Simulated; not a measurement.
**C₃H₉MoNOS₂: single-point calculation**

C₃H₉MoNOS₂, computed with RKS B97M-V/STO-3G.

Some settings of this run were made unusual or wrong on purpose. The geometry comes from this level: PBE0-D4/def2-TZVP.

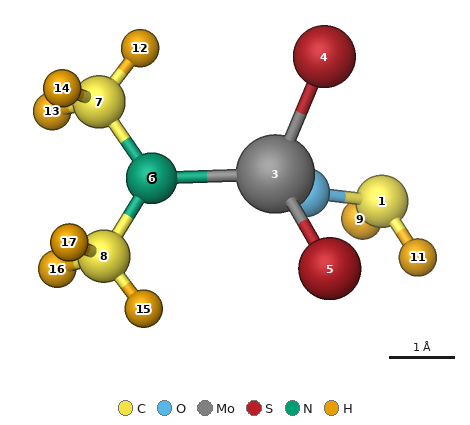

Figure 1. The structure as given in the input (ball-and-stick view, seen at a tilt; atoms are numbered from 1 in the order of the input). Sticks mark near contacts. Bond lengths as drawn: C–H 1.03 to 1.16 Å, C–N 1.46 Å, C–O 1.39 Å, H–H 0.05 Å, Mo–N 1.94 Å, Mo–O 1.83 Å and Mo–S 2.06 to 2.10 Å.

### The input
```yaml
crystal:
  periodic: [false, false, false]
  atoms:
    - {symbol: C, position_ang: [-0.917405, -1.864796, -2.468459]}
    - {symbol: O, position_ang: [-0.433795, -1.201151, -1.349562]}
    - {symbol: Mo, position_ang: [-0.833633, 0.375911, -0.505654]}
    - {symbol: S, position_ang: [-2.772545, 0.228433, 0.162432]}
    - {symbol: S, position_ang: [-0.698292, 1.972225, -1.857683]}
    - {symbol: N, position_ang: [0.425010, 0.648919, 0.941230]}
    - {symbol: C, position_ang: [0.168541, 0.144371, 2.284189]}
    - {symbol: C, position_ang: [1.681864, 1.369197, 0.795343]}
    - {symbol: H, position_ang: [-0.204567, -2.764251, -2.576293]}
    - {symbol: H, position_ang: [-0.204567, -2.764251, -2.626293]}
    - {symbol: H, position_ang: [-0.790568, -1.201687, -3.368469]}
    - {symbol: H, position_ang: [-0.779416, -0.363162, 2.287189]}
    - {symbol: H, position_ang: [0.978426, -0.530248, 2.600304]}
    - {symbol: H, position_ang: [0.123474, 0.994317, 3.020667]}
    - {symbol: H, position_ang: [1.822676, 1.708692, -0.171678]}
    - {symbol: H, position_ang: [2.515013, 0.746406, 1.083527]}
    - {symbol: H, position_ang: [1.614338, 2.211871, 1.506098]}
basis:
  gaussian: {orbitals: STO-3G, nuclear_model: gaussian}
hamiltonian: {xc: {name: B97M-V}}
scf: {lower_state_search: off}
```

Run on 4 CPU threads, shared host.

Launched with:
```bash
dft run in.yaml --threads 4 --pin off --events-out ev --progress --plain --max-ram 41984MiB --backend cpu
```

### What the program printed
```
Functional definition: B97M-V
  name "B97M-V"
  cite "Mardirossian & Head-Gordon, J. Chem. Phys. 142, 074111 (2015) doi:10.1063/1.4907719"
  cite "Becke, J. Chem. Phys. 107, 8554 (1997) doi:10.1063/1.475007"
  cite "Vydrov & Van Voorhis, J. Chem. Phys. 133, 244103 (2010) doi:10.1063/1.3521275"
  # Of w^i u^j: cxij and so on, Table III.
  parameter cx00 = 1.000
  parameter cx01 = 1.308
  parameter cx02 = 1.901
  parameter cx10 = 0.416
  parameter cx11 = 3.070
  parameter css00 = 1.000
  parameter css02 = -1.855
  parameter css10 = -5.668
  parameter css32 = -20.497
  parameter css42 = -20.364
  parameter cos00 = 1.000
  parameter cos01 = 1.573
  parameter cos03 = -6.298
  parameter cos10 = 2.535
  parameter cos32 = -6.427
  parameter b = 6.0
  parameter c = 0.01
  gx(w, u) = cx00 + cx01*u + cx02*u^2 + (cx10 + cx11*u)*w
  gss(w, u) = css00 + css02*u^2 + css10*w + (css32*w^3 + css42*w^4)*u^2
  gos(w, u) = cos00 + cos01*u + cos03*u^3 + cos10*w + cos32*w^3*u^2
  exchange = spin_sum(e_x_unif_s*gx(b97_w, b97_u_x))
  correlation = spin_sum(e_c_pw_mod_same_spin*gss(b97_w, b97_u_same))
      + integral(e_c_pw_mod_opposite_spin*gos(b97_w_opposite, b97_u_opposite)) + vv10(b, c)
these checks for a lower state are left out or cut short: stability, starts, cluster_reference, orbital_swaps, neighbouring_geometries, increment
1019 factors; integrals over basis functions are off by at most 1.6e-4 eV
mean field evaluation 1: about -135023.3991 eV, gradient 4.7e1 eV
mean field evaluation 2: about -134898.5757 eV, gradient 1.9e2 eV
mean field evaluation 4: about -135028.5496 eV, gradient 1.9e1 eV
mean field evaluation 8: about -135029.4743 eV, gradient 2.4e0 eV
mean field evaluation 16: about -135029.3086 eV, gradient 2.8e-3 eV
mean field -135029.30864275 eV, -4962.2355664685 hartree, gradient 2.8e-6 eV, S^2 0.000000; 0 other end points of the search recorded, 0 dependent functions left out
reference -135029.30868980 eV, -4962.2355681975 hartree; 58, 58 occupied and 21, 21 virtual orbitals, 1019 factors
Total energy: -135029.30868980 eV, -4962.2355681975 hartree
Checks for a lower state left out: stability, starts, cluster_reference, orbital_swaps, neighbouring_geometries, increment
```

### Outcome

```json
{"quantity": "outcome", "value": "converged"}
{"quantity": "total energy", "value": "−135029.3087 eV"}
{"quantity": "wall time", "value": "3.2 s (CPU time 12 s)"}
{"quantity": "peak memory", "value": "0.2 GiB"}
```

### What went wrong

This input holds a deliberate fault: two atoms are placed far too close. The program still converged, but the numbers can't be taken as results for the intended system.

Hardware used: 4 threads of AMD EPYC 7R13. The machine was shared, and the program was a development build.
